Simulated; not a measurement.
**Run report: HBr, geometry relaxation**

The run: geometry relaxation of HBr. Method and program: RKS PBE0-D4/def2-TZVP.

Figures and captions count atoms from 1; the log counts them from 0 in places.

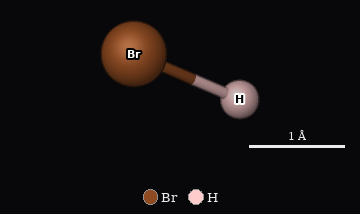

*The structure as given in the input (ball-and-stick view, seen at an oblique angle).*

Results in brief:

- outcome: converged
- total energy: −70054.5783 eV
- mean-field energy: −70054.5728 eV
- dispersion energy: −0.0055 eV
- SCF solution under orbital rotations: stable
- largest force (length of the vector) at the end: under 0.001 eV/Å
- dipole moment: 0.95 D
- hardware: 4 threads of Intel Xeon @ 2.50GHz, 180 GiB of memory available, shared host
- wall time: 2.1 s (CPU time 5.3 s)
- peak memory: 0.43 GiB

Input file:
```yaml
crystal:
  periodic: [false, false, false]
  atoms:
    - {symbol: Br, position_ang: [0.616850, -1.011830, -2.149483]}
    - {symbol: H, position_ang: [1.091582, 0.326506, -2.223983]}
basis:
  gaussian: {orbitals: def2-TZVP}
hamiltonian: {xc: pbe0, dispersion: d4}
relax: {f_tol: 0.005, max_steps: 200}
```

Launch command:
```bash
dft run in.yaml --threads 4 --pin off --events-out ev --progress --plain --max-ram 9574MiB
```

The program's output:
```
Functional definition: PBE0
  name "PBE0"
  cite "Adamo & Barone, J. Chem. Phys. 110, 6158 (1999) doi:10.1063/1.478522"
  cite "Perdew, Burke & Ernzerhof, Phys. Rev. Lett. 77, 3865 (1996) doi:10.1103/PhysRevLett.77.3865"
  parent pbe
  parameter a = 0.25
  parameter kappa = 0.804
  parameter beta = 0.06672455060314922
  exchange = (1 - a)*pbe_x(kappa = kappa, mu = beta*pi^2/3) + a*exact_x
  correlation = pbe_c(beta = beta)
457 factors; their error is unknown
mean field evaluation 1: about -70054.0304 eV, gradient 6.5e0 eV
mean field evaluation 2: about -70054.0969 eV, gradient 3.5e0 eV
mean field evaluation 4: about -70054.1319 eV, gradient 7.0e-2 eV
mean field evaluation 8: about -70054.5728 eV, gradient 7.8e-3 eV
mean field -70054.57275456 eV, -2574.4580640350 hartree, gradient 2.1e-5 eV, S^2 0.000000; 0 other end points of the search recorded, 0 dependent functions left out
the calculation of the forces begins
reference -70054.57277183 eV, -2574.4580646700 hartree; 18, 18 occupied and 36, 36 virtual orbitals, 457 factors
relax step   1: F+E_penalty+E_count = -70054.57827436 eV  Δ(F+E_penalty+E_count) = +0.000e0 eV  max|allowed force component| = 3.529e-2 eV/Å  Δτ_max = 0.0000 Å  (23 SCF iters, accepted)
these checks for a lower state are left out or cut short: starts, cluster_reference, orbital_swaps, neighbouring_geometries, increment
457 factors; their error is unknown
mean field evaluation 16: about -70054.1322 eV, gradient 1.2e-4 eV
mean field -70054.57278118 eV, -2574.4580650136 hartree, gradient 9.2e-6 eV, S^2 0.000000; 0 other end points of the search recorded, 0 dependent functions left out
the calculation of the forces begins
reference -70054.57279846 eV, -2574.4580656485 hartree; 18, 18 occupied and 36, 36 virtual orbitals, 457 factors
relax step   2: F+E_penalty+E_count = -70054.57830059 eV  Δ(F+E_penalty+E_count) = -2.624e-5 eV  max|allowed force component| = 6.396e-3 eV/Å  Δτ_max = 0.0006 Å  (29 SCF iters, accepted)
these checks for a lower state are left out or cut short: starts, cluster_reference, orbital_swaps, neighbouring_geometries, increment
457 factors; their error is unknown
mean field -70054.57278216 eV, -2574.4580650494 hartree, gradient 9.1e-6 eV, S^2 0.000000; 0 other end points of the search recorded, 0 dependent functions left out
the calculation of the forces begins
reference -70054.57279943 eV, -2574.4580656843 hartree; 18, 18 occupied and 36, 36 virtual orbitals, 457 factors
relax step   3: F+E_penalty+E_count = -70054.57830148 eV  Δ(F+E_penalty+E_count) = -8.871e-7 eV  max|allowed force component| = 8.307e-6 eV/Å  Δτ_max = 0.0001 Å  (29 SCF iters, accepted)
457 factors; their error is unknown
mean field evaluation 32: about -70054.1322 eV, gradient 1.2e-4 eV
```

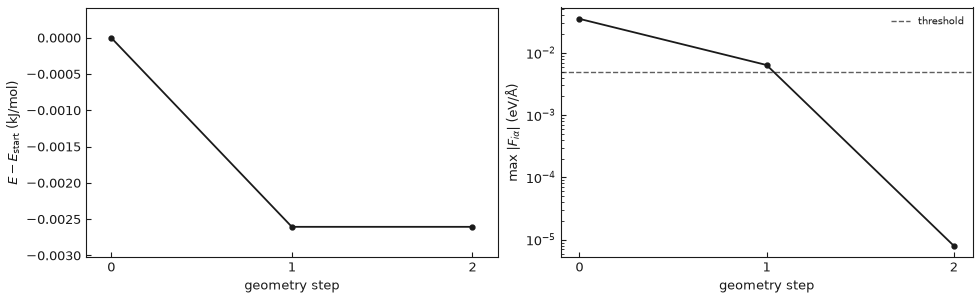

*Progress of the relaxation, step by step (the first geometry is step 0 here and step 1 in the log).*

After 2 geometry steps the energy has fallen by next to nothing (0.0 kJ/mol). The largest force component goes from 0.035 to under 0.0001 eV/Å. The atoms keep their places after the best rigid fit (all moves are under 0.005 Å).

```
mean field -70054.57278216 eV, -2574.4580650494 hartree, gradient 9.1e-6 eV, S^2 0.000000; 1 other end points of the search recorded, 0 dependent functions left out
the calculation of the forces begins
reference -70054.57279943 eV, -2574.4580656843 hartree; 18, 18 occupied and 36, 36 virtual orbitals, 457 factors
Total energy: -70054.57831875 eV, -2574.4582685156 hartree
Atom 0 at     0.617091    -1.011150    -2.149521 Å, force    -0.000003    -0.000008     0.000000 eV/Å
Atom 1 at     1.091341     0.325826    -2.223945 Å, force     0.000003     0.000008    -0.000000 eV/Å
Dipole moment:     0.066215     0.186671    -0.010391 e Å
```

Trajectory as extended XYZ (Å, eV, eV/Å), 3 frames, from step=1 to step=3:
```
2
Properties=species:S:1:pos:R:3:forces:R:3 step=1 energy=-70054.57827
Br    0.6169   -1.0118   -2.1495    0.0125   0.0353  -0.0020
H     1.0916    0.3265   -2.2240   -0.0125  -0.0353   0.0020
2
Properties=species:S:1:pos:R:3:forces:R:3 step=2 energy=-70054.57830
Br    0.6170   -1.0113   -2.1495    0.0023   0.0064  -0.0004
H     1.0914    0.3259   -2.2240   -0.0023  -0.0064   0.0004
2
Properties=species:S:1:pos:R:3:forces:R:3 step=3 energy=-70054.57830
Br    0.6171   -1.0111   -2.1495    0.0000   0.0000   0.0000
H     1.0913    0.3258   -2.2239    0.0000   0.0000   0.0000
```

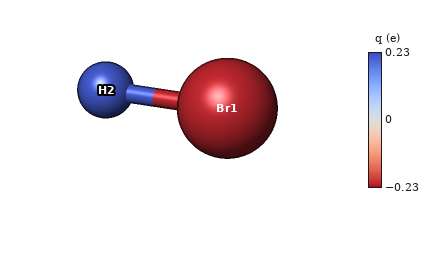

*Mulliken charges, as the colour of each atom (ball-and-stick view, seen at a tilt; atoms are numbered from 1 in the order of the input).*

By element: Br −0.22 and H +0.22 e.
